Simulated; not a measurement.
# Optical response of SnTe, part 2 of 2

Aim: the dielectric function of SnTe, and the optical constants that follow from it. The cell comes from an older database entry, whose edges can differ from later determinations, mostly by under a per cent.

DFT, PBE, plane-wave PAW, default files, scalar-relativistic, independent-particle optical response without local fields.

So far. Step 2 (Ground state and bands): The gap, 0.10 eV, is so small that the occupations stay smeared, and the carriers that the smearing makes get a Drude term. The cell is left with a pressure of 2.3 GPa, as it stands unrelaxed at this level.

The database entry behind the starting cell differs from later determinations by our own check (about 0.3 % short), so it need not match the best structure at ambient conditions.

**3. Spectrum (continued)**

Table of loss function −Im 1/ε at q → 0, any direction by energy loss; read off at these points:

```
energy loss (eV)  loss function −Im 1/ε at q → 0, any direction
             1.0                                        0.00780
             2.0                                         0.0196
             3.0                                         0.0270
             4.0                                         0.0573
             5.0                                          0.447
             6.0                                          0.160
             7.0                                          0.131
             8.0                                          0.196
             9.0                                          0.242
            10.0                                          0.350
            11.0                                          0.551
            12.0                                          0.989
            13.0                                           1.49
            14.0                                           3.01
            14.4                                           3.44
            15.0                                           2.98
            16.0                                           2.35
            17.0                                           1.30
            18.0                                          0.682
            19.0                                          0.383
            20.0                                          0.251
            21.0                                          0.175
            22.0                                          0.101
```

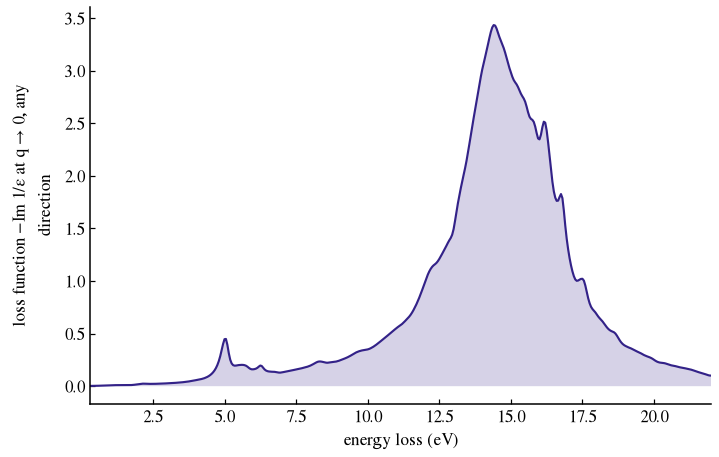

Loss function −Im 1/ε at q → 0, any direction, plotted against energy loss.

The reflectivity at normal incidence, any direction by photon energy; read off at these points:

```
photon energy (eV)  reflectivity at normal incidence, any direction (%)
               1.0                                                 68.1
               1.8                                                 81.0
               2.0                                                 76.2
               3.0                                                 79.2
               3.2                                                 79.2
               4.0                                                 75.1
               5.0                                                 28.7
               6.0                                                 40.3
               7.0                                                 55.4
               7.6                                                 56.6
               8.0                                                 55.7
               9.0                                                 56.5
              10.0                                                 54.1
              11.0                                                 50.6
              12.0                                                 45.2
              13.0                                                 41.6
              14.0                                                 30.2
              15.0                                                 17.5
              16.0                                                 12.4
              17.0                                                 8.00
              18.0                                                 4.41
              19.0                                                 2.56
              20.0                                                 1.52
              21.0                                                0.771
              22.0                                                0.155
```

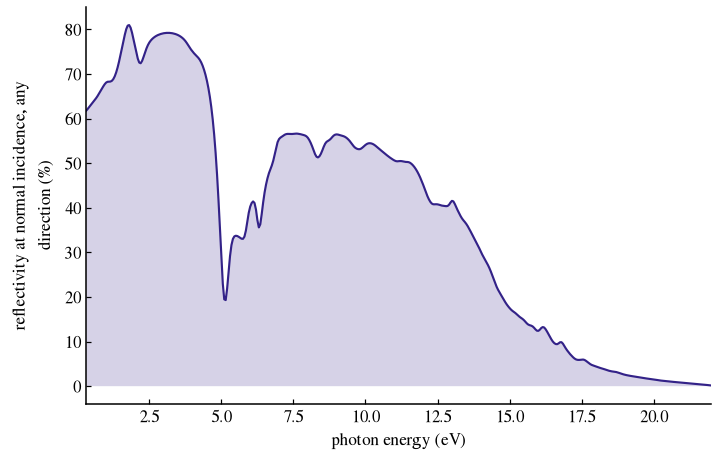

Reflectivity at normal incidence, any direction against photon energy.

At chosen wavelengths:

```
wavelength (nm)     n      k  R (%)     1/α
           1064  8.21  4.356   68.4   19 nm
            800  7.28  7.195   75.8  8.8 nm
            633  2.79  5.948   77.5  8.5 nm
            532  2.71  5.351   74.4  7.9 nm
            365  0.83  3.519   79.0  8.3 nm
            308  0.60  2.651   74.9  9.2 nm
            193  1.58  1.962   39.9  7.8 nm
```

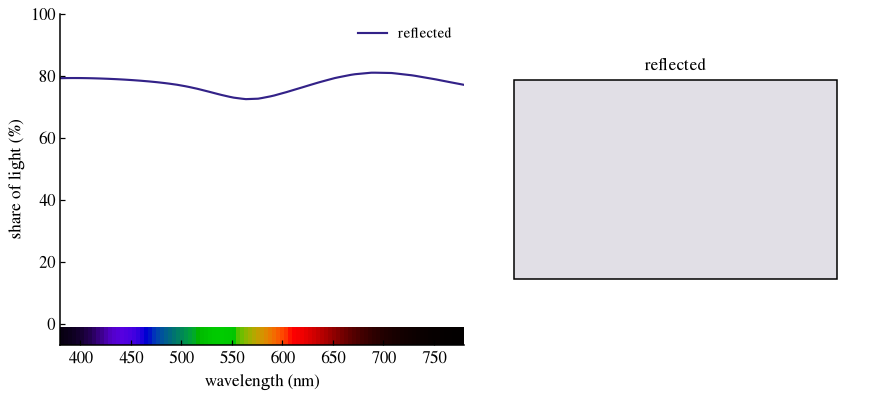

Light reflected across the visible range, with the colour that it makes of daylight (sRGB).

In reflection the computed colour is light grey: x = 0.310, y = 0.322, luminous reflectivity 74 %.

**4. What came out**

```json
{"gap on the path": "0.0964 eV", "least direct gap on the path": "0.0964 eV", "main peak of the optical conductivity above 1 eV, first axis": "1.58 eV", "Drude plasma energy, first axis": "0.513 eV", "centre of weight of the strongest loss peak in the window, first axis": "14.8 eV"}
```

What this shows: At this level (PBE, independent particles) SnTe is a semimetal or has a tiny gap, with few carriers whose number hangs on mesh and smearing, and a Drude plasma energy of 0.5 eV; it reflects 73 % at 550 nm. Along x the bare Drude plasma energy is 0.5 eV; Re ε first rises through zero at 5.07 eV, higher, since interband strength adds to the carriers'. Im ε is 2.3 there, so the loss peak at that energy is weak. The strongest loss structure up to 22 eV has its centre of weight at 14.8 eV; a free-electron gas of the 24.9 electrons in the f-sum would put its plasmon at 23.4 eV. In reflection the computed colour is light grey: x = 0.310, y = 0.322, luminous reflectivity 74 %. In the base run ε includes the program's bounded estimate of what the bands above those summed add. The carriers' damping of 0.1 eV is typed, not computed; at 0.8 eV the carriers give 0 % of Im ε along the first axis; the rest comes from the sum over bands, which at low energy also holds close bands and the noise of the mesh. Spin-orbit coupling is left out although heavy atoms are present. The gap is so small that the smearing puts carriers across it; at a true gap they would be absent, and excitons are missing too. The Fermi-Dirac width of 0.05 eV acts as an electron temperature of 580 K in the carriers' term.

Measured cost of this study's runs, whether or not they are used above (PBE, SnTe, 2 atoms, cutoff 420 eV), all on 4 threads of Arm Neoverse V2, shared host:

| run | k-mesh | dense mesh | wall time |
| --- | --- | --- | --- |
| SCF and bands | 6×6×6 | – | 0.89 s |
| SCF and optical response | 8×8×8 | 14×14×14 | 54 s |

[Logs are printed without paths, hosts, clocks, repeated set-up lines and the standing remarks that a program may print on its own settings, such as how far it seeks lower states.]

[Hosts, paths, dates, database ids (printed as entryN), source tags and the programs' standing remarks are cut or masked in the printed files.]
